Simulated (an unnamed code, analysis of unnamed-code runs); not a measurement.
**V_Ba (0) in a 64-atom cell of BaSnF6 (R-3)**

Aim: the structure, spin and electronic states of V_Ba in BaSnF6 (R-3) with charge 0. The model is a cell of 64 host atoms with 1 Ba taken out.

Calculated with the unnamed code; plane-wave PAW DFT, PBEsol; relaxation and single points of a defect supercell.

## Step 1: The starting structure

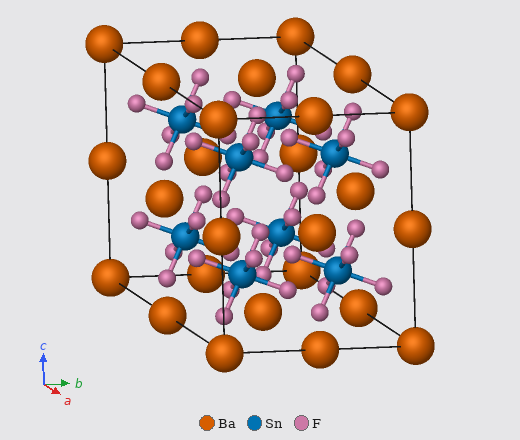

The starting structure, seen slightly off an axis (barium orange, tin blue, fluorine pink). Some periodic images of atoms are drawn too.

The cell holds 63 atoms: 7 Ba, 8 Sn and 48 F. Cell: a = 9.874 Å, b = 9.874 Å, c = 9.874 Å, α = 97.5°, β = 97.5°, γ = 97.5°. It derives from BaSnF6 (space group R-3). Nearest the centre at fractional (0.500, 0.500, 0.500): F28 at 2.79 Å, F15 at 2.79 Å, F21 at 2.79 Å, F38 at 2.79 Å, F48 at 2.79 Å, F51 at 2.79 Å, F58 at 2.90 Å, F63 at 2.90 Å.

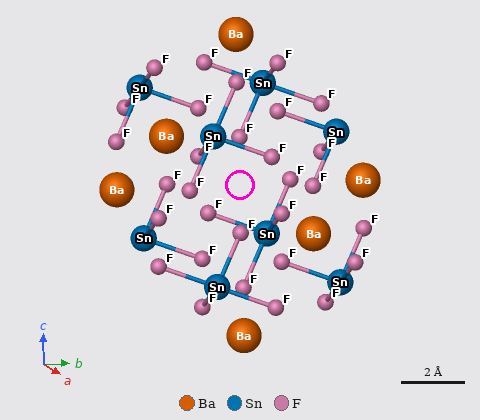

The atoms within 5 Å of the centre. A ring marks the centre wherever it is empty.

The host's dielectric constants go in as inputs: (2.44, 2.44, 2.55) for the electrons alone, (10.54, 10.54, 10.08) with the ions, from a response run on this crystal (DFPT, PBEsol) at that run's own cell.

The cell's shortest repeat is 9.9 Å.

The run is spin-polarised, with the moment locked to 2 μB.

## Step 2: Geometry, PBEsol

Random displacements of about 0.05 Å break the site symmetry at the start, so that the relaxation can reach a distorted minimum if there is one. Forces are taken at the zone centre alone. The moment is locked at 2 μB to get this spin state; other moments, where tried, are runs of their own.

q0_M2.relax_smeared/input.yaml

```yaml
crystal:
  lattice:
    - [7.42103056, 4.28453396, 4.90544126]
    - [-7.42103056, 4.28453396, 4.90544126]
    - [0.0, -8.56906801, 4.90544117]
  atoms:
    - { symbol: Ba, position: [0.0, 0.0, 0.0] }
    - { symbol: Sn, position: [0.25, 0.25, 0.25] }
    - { symbol: F, position: [0.12931009, 0.08510927, 0.28427489] }
    - { symbol: F, position: [0.28427489, 0.12931009, 0.08510927] }
    - { symbol: F, position: [0.41489073, 0.21572511, 0.37068991] }
    - { symbol: F, position: [0.21572511, 0.37068991, 0.41489073] }
    - { symbol: F, position: [0.37068991, 0.41489073, 0.21572511] }
    - { symbol: F, position: [0.08510927, 0.28427489, 0.12931009] }
    - { symbol: Ba, position: [0.0, 0.0, 0.5] }
    - { symbol: Sn, position: [0.25, 0.25, 0.75] }
    - { symbol: F, position: [0.12931009, 0.08510927, 0.78427489] }
    - { symbol: F, position: [0.28427489, 0.12931009, 0.58510927] }
    - { symbol: F, position: [0.41489073, 0.21572511, 0.87068991] }
    - { symbol: F, position: [0.21572511, 0.37068991, 0.91489073] }
    - { symbol: F, position: [0.37068991, 0.41489073, 0.71572511] }
    - { symbol: F, position: [0.08510927, 0.28427489, 0.62931009] }
    - { symbol: Ba, position: [0.0, 0.5, 0.0] }
    - { symbol: Sn, position: [0.25, 0.75, 0.25] }
    - { symbol: F, position: [0.12931009, 0.58510927, 0.28427489] }
    - { symbol: F, position: [0.28427489, 0.62931009, 0.08510927] }
    - { symbol: F, position: [0.41489073, 0.71572511, 0.37068991] }
    - { symbol: F, position: [0.21572511, 0.87068991, 0.41489073] }
    - { symbol: F, position: [0.37068991, 0.91489073, 0.21572511] }
    - { symbol: F, position: [0.08510927, 0.78427489, 0.12931009] }
    - { symbol: Ba, position: [0.0, 0.5, 0.5] }
    - { symbol: Sn, position: [0.25, 0.75, 0.75] }
    - { symbol: F, position: [0.12931009, 0.58510927, 0.78427489] }
    - { symbol: F, position: [0.28427489, 0.62931009, 0.58510927] }
    - { symbol: F, position: [0.41489073, 0.71572511, 0.87068991] }
    - { symbol: F, position: [0.21572511, 0.87068991, 0.91489073] }
    - { symbol: F, position: [0.37068991, 0.91489073, 0.71572511] }
    - { symbol: F, position: [0.08510927, 0.78427489, 0.62931009] }
    - { symbol: Ba, position: [0.5, 0.0, 0.0] }
    - { symbol: Sn, position: [0.75, 0.25, 0.25] }
    - { symbol: F, position: [0.62931009, 0.08510927, 0.28427489] }
    - { symbol: F, position: [0.78427489, 0.12931009, 0.08510927] }
    - { symbol: F, position: [0.91489073, 0.21572511, 0.37068991] }
    - { symbol: F, position: [0.71572511, 0.37068991, 0.41489073] }
    - { symbol: F, position: [0.87068991, 0.41489073, 0.21572511] }
    - { symbol: F, position: [0.58510927, 0.28427489, 0.12931009] }
    - { symbol: Ba, position: [0.5, 0.0, 0.5] }
    - { symbol: Sn, position: [0.75, 0.25, 0.75] }
    - { symbol: F, position: [0.62931009, 0.08510927, 0.78427489] }
    - { symbol: F, position: [0.78427489, 0.12931009, 0.58510927] }
    - { symbol: F, position: [0.91489073, 0.21572511, 0.87068991] }
    - { symbol: F, position: [0.71572511, 0.37068991, 0.91489073] }
    - { symbol: F, position: [0.87068991, 0.41489073, 0.71572511] }
    - { symbol: F, position: [0.58510927, 0.28427489, 0.62931009] }
    - { symbol: Ba, position: [0.5, 0.5, 0.0] }
    - { symbol: Sn, position: [0.75, 0.75, 0.25] }
    - { symbol: F, position: [0.62931009, 0.58510927, 0.28427489] }
    - { symbol: F, position: [0.78427489, 0.62931009, 0.08510927] }
    - { symbol: F, position: [0.91489073, 0.71572511, 0.37068991] }
    - { symbol: F, position: [0.71572511, 0.87068991, 0.41489073] }
    - { symbol: F, position: [0.87068991, 0.91489073, 0.21572511] }
    - { symbol: F, position: [0.58510927, 0.78427489, 0.12931009] }
    - { symbol: Sn, position: [0.75, 0.75, 0.75] }
    - { symbol: F, position: [0.62931009, 0.58510927, 0.78427489] }
    - { symbol: F, position: [0.78427489, 0.62931009, 0.58510927] }
    - { symbol: F, position: [0.91489073, 0.71572511, 0.87068991] }
    - { symbol: F, position: [0.71572511, 0.87068991, 0.91489073] }
    - { symbol: F, position: [0.87068991, 0.91489073, 0.71572511] }
    - { symbol: F, position: [0.58510927, 0.78427489, 0.62931009] }
  host:
    repeats: [2, 2, 2]
    atoms:
      - { symbol: Ba, position: [0.0, 0.0, 0.0] }
      - { symbol: Sn, position: [0.5, 0.5, 0.5] }
      # ... 6 more atoms of the perfect host
basis:
  ecutwfc: 420
  xc_grid: 2
hamiltonian:
  xc: pbesol
kpoints:
  mp_grid: { grid: [1, 1, 1] }
magnetization:
  spin_polarized: true
  initial_magnetization: 2
  spin_locking: { lock_magnetization: hard }
scf:
  occupations: { method: fermi_dirac, width: 0.01 }
  max_iter: 60
output:
  forces: true
  charged_corrections:
    epsilon: [2.44, 2.44, 2.55]
    static_epsilon: [10.54, 10.54, 10.08]
    defect_position: [0.5, 0.5, 0.5]
relax:
  f_tol: 0.01
  max_steps: 80
  random_displacement: { amplitude: 0.05, seed: 8067 }
checkpoint:
  write: "../q0_M2.relax_smeared.run"
  compress: false
  write_wavefunctions: true
  write_every: 100000
```

Launch:

```bash
dft run input.yaml --threads 4 --pin off --max-ram 7536MiB --backend cpu --events-out ev --progress --plain --runs-dir out
```

Numbers of over 12 decimals in the logs are rounded to 6 here.

Log:

```text
[... repeated set-up lines and file paths are left out, and long positions are rounded to six places ...]
Engine: dft, aarch64-unknown-linux-gnu
Pseudopotentials: kind: paw
Pseudopotential: Ba, paw, valence charge 10, recommended cutoff 420 eV (normal), Ba.paw
Pseudopotential: Sn, paw, valence charge 14, recommended cutoff 420 eV (normal), Sn.paw
Pseudopotential: F, paw, valence charge 7, recommended cutoff 420 eV (normal), F.paw
Functional definition: PBEsol
  exchange = pbesol_x
  correlation = pbesol_c
Crystal: 63 atoms, lattice volume = 935.830 Å³
Basis set: ecut = 420 eV, 18341 PW (Γ), exchange–correlation on 144×144×144 points (8 copies of the dense FFT grid, shifted against one another)
Bands: 323, of which v1, the nominal top of the filled ones, is band 259 counted from 1 (258 counted from 0)
Symmetry: 1 space group operations
k-points: 1
Non-local potential: Ba, projectors of the file, l = 0: 3, l = 1: 2, l = 2: 2, l = 3: 2
Non-local potential: Sn, projectors of the file, l = 0: 2, l = 1: 2, l = 2: 2, l = 3: 2
Non-local potential: F, projectors of the file, l = 0: 2, l = 1: 2, l = 2: 1
PAW form: soft (Blöchl's): semilocal exchange-correlation on the pseudo side does not see the compensation charge
PAW frozen core: Ba, regenerated for the run's functional, and the local potential with it (the file was generated under x = pbe(κ = 0.804, μ = 0.219515), c = pbe(β = 0.066725))
PAW frozen core: Sn, regenerated for the run's functional, and the local potential with it (the file was generated under x = pbe(κ = 0.804, μ = 0.219515), c = pbe(β = 0.066725))
PAW frozen core: F, regenerated for the run's functional, and the local potential with it (the file was generated under x = pbe(κ = 0.804, μ = 0.219515), c = pbe(β = 0.066725))
PAW one-centre angular grid: Ba, 194 points (default); XC on 64 Gauss nodes
PAW one-centre angular grid: Sn, 590 points (default); XC on 64 Gauss nodes
PAW one-centre angular grid: F, 110 points (default); XC on 64 Gauss nodes
Initial density: superposition of atomic densities (chi_scale 0.1, normalization cell, long waves kept (reshape's long-wave potential 0.61 eV rms))
Starting moments: Σ|m| = 2 μB on 63 of 63 sites
Initial wavefunctions: pseudopotential atomic-orbital guess
Functional: x = pbesol(κ = 0.804, μ = 0.123457), c = pbesol(β = 0.046)
SCF iter   1: F=—  HF=-127143.988948 eV  |F-HF|=—  |Δ(HF+E_count)|=         —  Δρ=6.04e-2 (↑5.30e-2 ↓6.04e-2)  dr2=1.20e2  dr2_m=1.17e0  M=2.000 μB ∫|m|=2.164 μB  β_m=0.30  ethr=3.10e-3  ⟨swp⟩=9.0  Hψ=3526  notcnv=0  defer=95
preconditioner: auto → Resta (q_TF=auto, 2.472 Å⁻¹)  ε∞=4.1  [insulator: Δε(μ)=0.036 eV  Ē_g=15.378 eV  σ=0.010 eV  W_gap=0.72  n_scr=224 (ndim 8)  ℏωp=27.3 eV  f_vac=0.026  D(μ)=24.03/eV (n_scr^D=164)  ε∞_Penn≈4.1]
spin=Collinear: Resta preconditioning applied to the charge; magnetization (m = ρ↑ − ρ↓) channel mixes plain (no charge-response kernel on spin).
SCF iter   2: F=—  HF=-127120.367556 eV  |F-HF|=—  |Δ(HF+E_count)|=    2.36e1  Δρ=4.30e-2 (↑2.55e-2 ↓4.30e-2)  dr2=4.92e1  dr2_m=2.38e0  M=2.000 μB ∫|m|=2.210 μB  β_m=0.39  ethr=3.10e-3  ⟨swp⟩=4.0  Hψ=1468  notcnv=0  defer=112
SCF iter   3: F=—  HF=-127113.835813 eV  |F-HF|=—  |Δ(HF+E_count)|=    6.53e0  Δρ=3.76e-2 (↑1.70e-2 ↓3.76e-2)  dr2=3.12e1  dr2_m=2.03e0  M=2.000 μB ∫|m|=2.211 μB  β_m=0.41  ethr=3.10e-3  ⟨swp⟩=5.5  Hψ=1296  notcnv=0  defer=110
SCF iter   4: F=—  HF=-127110.238831 eV  |F-HF|=—  |Δ(HF+E_count)|=    3.60e0  Δρ=4.04e-2 (↑1.06e-2 ↓4.04e-2)  dr2=2.51e1  dr2_m=2.59e0  M=2.000 μB ∫|m|=2.270 μB  β_m=0.38  ethr=3.10e-3  ⟨swp⟩=5.0  Hψ=1072  notcnv=0  defer=110
SCF iter   5: F=—  HF=-127107.481285 eV  |F-HF|=—  |Δ(HF+E_count)|=    2.76e0  Δρ=3.42e-2 (↑6.30e-3 ↓3.42e-2)  dr2=1.62e1  dr2_m=2.34e0  M=2.000 μB ∫|m|=2.287 μB  β_m=0.46  ethr=3.10e-3  ⟨swp⟩=3.0  Hψ=936  notcnv=0  defer=110
SCF iter   6: F=—  HF=-127107.008042 eV  |F-HF|=—  |Δ(HF+E_count)|=   4.73e-1  Δρ=3.28e-2 (↑8.49e-3 ↓3.28e-2)  dr2=1.67e1  dr2_m=1.80e0  M=2.000 μB ∫|m|=2.274 μB  β_m=0.38  ethr=3.10e-3  ⟨swp⟩=3.0  Hψ=1125  notcnv=0  defer=110
SCF iter   7: F=—  HF=-127105.747809 eV  |F-HF|=—  |Δ(HF+E_count)|=    1.26e0  Δρ=3.08e-2 (↑4.26e-3 ↓3.08e-2)  dr2=1.29e1  dr2_m=1.79e0  M=2.000 μB ∫|m|=2.293 μB  β_m=0.53  ethr=3.10e-3  ⟨swp⟩=3.0  Hψ=558  notcnv=0  defer=110
SCF iter   8: F=—  HF=-127105.545868 eV  |F-HF|=—  |Δ(HF+E_count)|=   2.02e-1  Δρ=2.80e-2 (↑3.57e-3 ↓2.80e-2)  dr2=8.53e0  dr2_m=1.51e0  M=2.000 μB ∫|m|=2.257 μB  β_m=0.42  ethr=2.49e-3  ⟨swp⟩=3.0  Hψ=758  notcnv=0  defer=110
SCF iter   9: F=—  HF=-127105.514748 eV  |F-HF|=—  |Δ(HF+E_count)|=   3.11e-2  Δρ=2.45e-2 (↑2.30e-3 ↓2.45e-2)  dr2=6.22e0  dr2_m=1.24e0  M=2.000 μB ∫|m|=2.249 μB  β_m=0.34  ethr=1.65e-3  ⟨swp⟩=2.5  Hψ=547  notcnv=0  defer=110
SCF iter  10: F=—  HF=-127105.502166 eV  |F-HF|=—  |Δ(HF+E_count)|=   1.26e-2  Δρ=1.94e-2 (↑2.40e-3 ↓1.94e-2)  dr2=4.34e0  dr2_m=7.44e-1  M=2.000 μB ∫|m|=2.220 μB  β_m=0.29  ethr=1.20e-3  ⟨swp⟩=2.0  Hψ=549  notcnv=0  defer=110
SCF iter  11: F=—  HF=-127105.449834 eV  |F-HF|=—  |Δ(HF+E_count)|=   5.23e-2  Δρ=2.20e-2 (↑2.13e-3 ↓2.20e-2)  dr2=5.78e0  dr2_m=9.51e-1  M=2.000 μB ∫|m|=2.233 μB  β_m=0.25  ethr=8.38e-4  ⟨swp⟩=2.0  Hψ=546  notcnv=0  defer=110
[...]
SCF iter  43: F=-127105.115162 eV  HF=-127105.115162 eV  |F-HF|=2.18e-7  |Δ(HF+E_count)|=   6.20e-8  Δρ=3.62e-6 (↑1.25e-6 ↓3.62e-6)  dr2=2.26e-7  dr2_m=2.24e-8  M=2.000 μB ∫|m|=2.152 μB  ethr=9.94e-11  ⟨swp⟩=2.0  Hψ=1172  notcnv=0
SCF 1 converged in 43 iterations: F = -127105.115162 eV  dr2 = 2.26e-7
  greatest PAW one-centre occupation: 0.998 electrons in one spin orbital (limit 2), on the Sn atom at site 1 (counted from 0), in its partial waves of l = 2
relax step   1: F+E_penalty+E_count = -127105.11516220 eV  Δ(F+E_penalty+E_count) = +0.000e0 eV  max|allowed force component| = 3.486e0 eV/Å  Δτ_max = 0.0000 Å  (43 SCF iters, dr2 threshold 2.50e-6 eV, accepted)
[...]
relax step   2: F+E_penalty+E_count = -127106.10178353 eV  Δ(F+E_penalty+E_count) = -9.866e-1 eV  max|allowed force component| = 1.905e0 eV/Å  Δτ_max = 0.1912 Å  (24 SCF iters, dr2 threshold 1.00e-4 eV, accepted)
relax step   3: F+E_penalty+E_count = -127106.42377041 eV  Δ(F+E_penalty+E_count) = -3.220e-1 eV  max|allowed force component| = 2.693e-1 eV/Å  Δτ_max = 0.1897 Å  (21 SCF iters, dr2 threshold 1.00e-4 eV, accepted)
relax step   4: F+E_penalty+E_count = -127106.51038756 eV  Δ(F+E_penalty+E_count) = -8.662e-2 eV  max|allowed force component| = 1.027e-1 eV/Å  Δτ_max = 0.0964 Å  (20 SCF iters, dr2 threshold 4.53e-6 eV, accepted)
relax step   5: F+E_penalty+E_count = -127106.51608762 eV  Δ(F+E_penalty+E_count) = -5.700e-3 eV  max|allowed force component| = 3.341e-2 eV/Å  Δτ_max = 0.0418 Å  (18 SCF iters, dr2 threshold 6.59e-7 eV, accepted)
relax step   6: F+E_penalty+E_count = -127106.51734471 eV  Δ(F+E_penalty+E_count) = -1.257e-3 eV  max|allowed force component| = 1.225e-2 eV/Å  Δτ_max = 0.0165 Å  (18 SCF iters, dr2 threshold 1.18e-7 eV, accepted)
[...]
relax step   7: F+E_penalty+E_count = -127106.51741132 eV  Δ(F+E_penalty+E_count) = -6.661e-5 eV  max|allowed force component| = 9.897e-4 eV/Å  Δτ_max = 0.0035 Å  (13 SCF iters, accepted)
NSCF: frozen V_eff on 1 k-points
the band table was solved once a step of the walk had ended and its energy, with any forces and stress, was formed, with the checks that follow a solve (2739 applications of the Hamiltonian). They found nothing against the state; [...]
SCF converged after 13 iterations
Stability checked in part: among states of this total moment the steps that led to this state did not find it unstable. No probe was made; neither looks for a lower state of another moment (fixed_total_moment; see scf.lower_state_search)
Magnetization: 2.0000 μB (260.0000 up, 258.0000 down)
Absolute magnetization: 2.1765 μB (∫|ρ↑−ρ↓|, with the PAW one-centre terms)
Spin contamination: 0.0009 ħ² per cell (⟨S²⟩ above its minimum at these occupations)
Per-site moments (μB) at R_I (Å): [(-0.000753629, 1.146028), (-0.00149058, 0.804395), (0.075439, 0.828523), [... 60 left out ...]
Free energy (F): -127106.517411 eV
Harris-Foulkes:  -127106.517411 eV  (|F-HF|=7.13e-10)
Internal energy: -127106.511238 eV  (E = F + TS)
E sigma→0 (E₀):  -127106.514325 eV
Entropy (-TS):   -0.006173 eV (-0.098 meV/atom)
Fermi energy:    2.624041 (↑ 5.257701, ↓ 2.623943) eV
--- Per-component energies (eV) ---
  E_band       = -3097.486222
  E_kinetic    = 12575.203442
  E_local      = -41885.492297  (includes V_loc(G=0)·N_el)
  E_nonlocal   = 3733.705332
  E_hartree    = 17722.048037
  E_xc         = -7939.267857
  E_vxc        = -6551.323891  (∫ρ·V_xc dr)
  E_paw        = -77900.880429  (= ΣΔE_a)
  E_vpaw       = -6413.771141  (= ΣTr[D̂ρ^β])
  E_aug_tail   = 0.097223  (compensation charges beyond the density's cutoff)
  E_ewald      = -33417.300686
  E_core_change = 5.375997  (= ΣΔE_core)
  E_smearing   = -0.006173  (= −TS)
  E_closure    = 0.000000  (closes the sum)
  Σ components = -127106.517411   (vs F -127106.517411, Δ=0.00e0)
--- Forces (eV/Å), atoms counted from 1 ---
  atom   1  Ba     0.00004232     0.00063072     0.00005253
  atom   2  Sn    -0.00037643    -0.00010617    -0.00002937
  [... 4 atoms left out ...]
  atom   7  F     -0.00002984     0.00028321    -0.00013507
  [... 7 atoms left out ...]
  atom  15  F      0.00019206    -0.00047022    -0.00021363
  [... 5 atoms left out ...]
  atom  21  F      0.00007487    -0.00030277    -0.00012176
  [... 6 atoms left out ...]
  atom  28  F      0.00000464    -0.00009927     0.00018646
  [... 9 atoms left out ...]
  atom  38  F      0.00023033     0.00015809     0.00014700
  [... 9 atoms left out ...]
  atom  48  F      0.00028272    -0.00055955    -0.00010999
  [... 2 atoms left out ...]
  atom  51  F      0.00012478    -0.00003096    -0.00041330
  [... 6 atoms left out ...]
  atom  58  F     -0.00013703     0.00013426     0.00024192
  atom  59  F      0.00030658    -0.00032076     0.00021495
  [... 3 atoms left out ...]
  atom  63  F     -0.00030842     0.00016918     0.00032572
  max |Σ_I F_I| component: 1.49e-5 eV/Å
--- Band table (eV) ---
  k-point 0 ↑: bands = ["-20.2829", "-20.2323", "-20.2322", "-20.2104", [... 315 left out ...] "14.5343", "14.6288", "14.7963", "14.7964"]
  k-point 0 ↓: bands = ["-20.2803", "-20.2311", "-20.2310", "-20.2101", [... 315 left out ...] "14.5420", "14.6354", "14.8038", "14.8038"]
--- Relaxed structure (7 steps of the walk, 7 accepted, 0 SCFs on fresh bases) ---
  F+E_penalty+E_count = -127106.51741132 eV   max|allowed force component| = 9.897e-4 eV/Å
  atoms:
    - { symbol: Ba, position: [0.000341, -0.000493, -0.000344] }
    - { symbol: Sn, position: [0.253687, 0.252850, 0.252948] }
    [... 4 atoms left out ...]
    - { symbol: F, position: [0.367456, 0.405809, 0.196020] }
    [... 7 atoms left out ...]
    - { symbol: F, position: [0.369904, 0.418789, 0.730480] }
    [... 5 atoms left out ...]
    - { symbol: F, position: [0.419750, 0.730474, 0.369000] }
    [... 6 atoms left out ...]
    - { symbol: F, position: [0.269468, 0.630114, 0.580283] }
    [... 9 atoms left out ...]
    - { symbol: F, position: [0.731180, 0.369133, 0.418850] }
    [... 9 atoms left out ...]
    - { symbol: F, position: [0.581165, 0.268757, 0.629993] }
    [... 2 atoms left out ...]
    - { symbol: F, position: [0.630893, 0.580210, 0.268777] }
    [... 6 atoms left out ...]
    - { symbol: F, position: [0.633278, 0.593267, 0.803300] }
    - { symbol: F, position: [0.803968, 0.632427, 0.593347] }
    [... 3 atoms left out ...]
    - { symbol: F, position: [0.594056, 0.803130, 0.632551] }
```

The job ended after 3.7 min (4 threads of Arm Neoverse V1, shared host; peak memory 2 GiB; 14 min of CPU time).

The steps of the relaxation:

```
step  energy less that of the first step (eV)  largest force component (eV/Å)
   1                                   0.0000                          3.4865
   2                                  -0.9866                          1.9050
   3                                  -1.3086                          0.2693
   4                                  -1.3952                          0.1027
   5                                  -1.4009                          0.0334
   6                                  -1.4022                          0.0122
   7                                  -1.4022                          0.0010
```

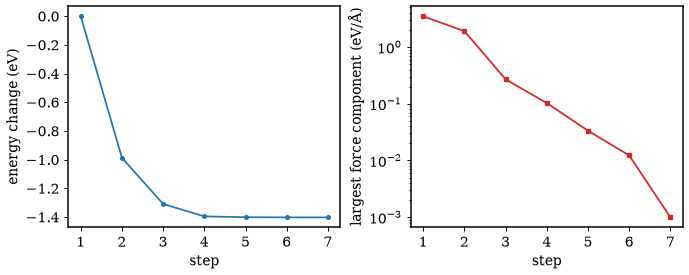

Energy and largest force along the relaxation.

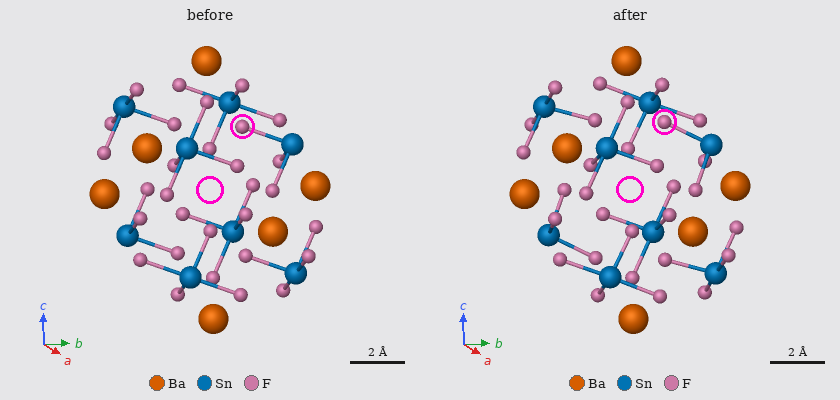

Before and after: the atoms that start within 5 Å of the centre. F58, which moves most, is ringed if it is among them. A ring with no atom in it marks the empty centre.

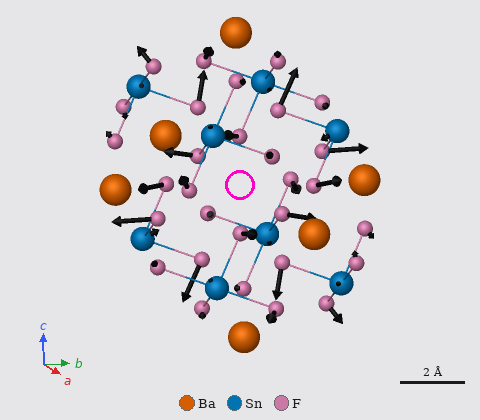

Displacements in the relaxation from the typed sites near the centre, exaggerated, the mean shift taken out; the longest in the cell stands for 0.20 Å. A ring marks the centre wherever it is empty.

The atoms that moved most (Å, from the sites as typed, ahead of the random displacement, the mean shift of all atoms taken out):

```
atom      dx      dy      dz  length
 F58  -0.037  -0.114   0.155   0.196
  F5   0.080  -0.089  -0.155   0.196
  F6  -0.117  -0.025  -0.155   0.196
  F7   0.037   0.113  -0.155   0.195
 F59   0.117   0.024   0.155   0.195
 F63  -0.080   0.089   0.155   0.195
 F21  -0.080   0.096   0.090   0.154
 F28  -0.122  -0.021  -0.090   0.153
```

The largest force component ends at 0.0010 eV/Å, within the tolerance of 0.01 eV/Å. The energy fell by 1.40 eV, counted from the randomly displaced start.

The atoms nearest to the centre after the run:

```
atom  distance (Å)
 F28         2.902
 F15         2.905
 F21         2.906
 F48         2.911
 F51         2.912
 F38         2.914
 F63         3.079
 F58         3.081
  F6         3.083
 F59         3.085
  F7         3.087
  F5         3.089
```

(Continued in part 2 of 2.)

[Logs are printed without paths, hosts, clocks, repeated set-up lines and the standing remarks that a program may print on its own settings, such as how far it seeks lower states.]

[Hosts, paths, dates, database ids (printed as entryN), source tags and the programs' standing remarks are cut or masked in the printed files.]

[A defect's name tells the site on which it was built; relaxed atoms can leave that site.]

[For some hosts the program warned that the k-mesh of the response run may be too coarse for force constants and the static dielectric constant; such warnings are not shown here.]
